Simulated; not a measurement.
# Cu₂O: infrared lines

Cuprite (Cu₂O, space group Pn3̄m, No. 224); a = 4.251 Å. Zone-centre modes computed with PBE+D3(BJ) by linear response (a plane-wave cutoff of 420 eV and 8 × 8 × 8 k-points), at the computed lattice constants. Each line is drawn with a width of 10 cm⁻¹, chosen for the plot; the lines are those of transverse modes, and the longitudinal ones of polar modes lie higher.

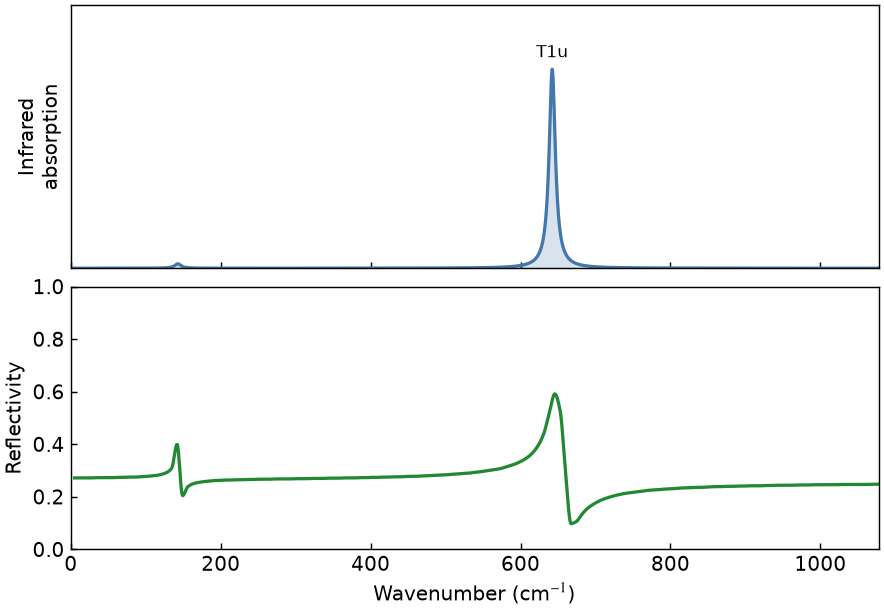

Of the 18 modes at the zone centre three are acoustic. The other 15 lie at six frequencies. In the infrared spectrum the T1u mode at 642.3 cm⁻¹ stands out. The vibrations raise the dielectric constant from 9.24 (electrons alone) to 10.13. The reflectivity treats each mode as an oscillator whose damping is assumed to be 2 % of its frequency.

```
frequency (cm⁻¹)  modes  symmetry  infrared (strongest = 100)
            67.7      3       T2u                           0
            89.7      2        Eu                           0
           142.8      3       T1u                         2.2
           356.7      1       A2u                           0
           523.2      3       T2g                           0
           642.3      3       T1u                         100
```

Measured cost: 1.9 min on 8 threads of Arm Neoverse N1, shared host (DFPT phonons, PBE+D3(BJ), Cu2O, 6 atoms, k-mesh 8×8×8, cutoff 420 eV).
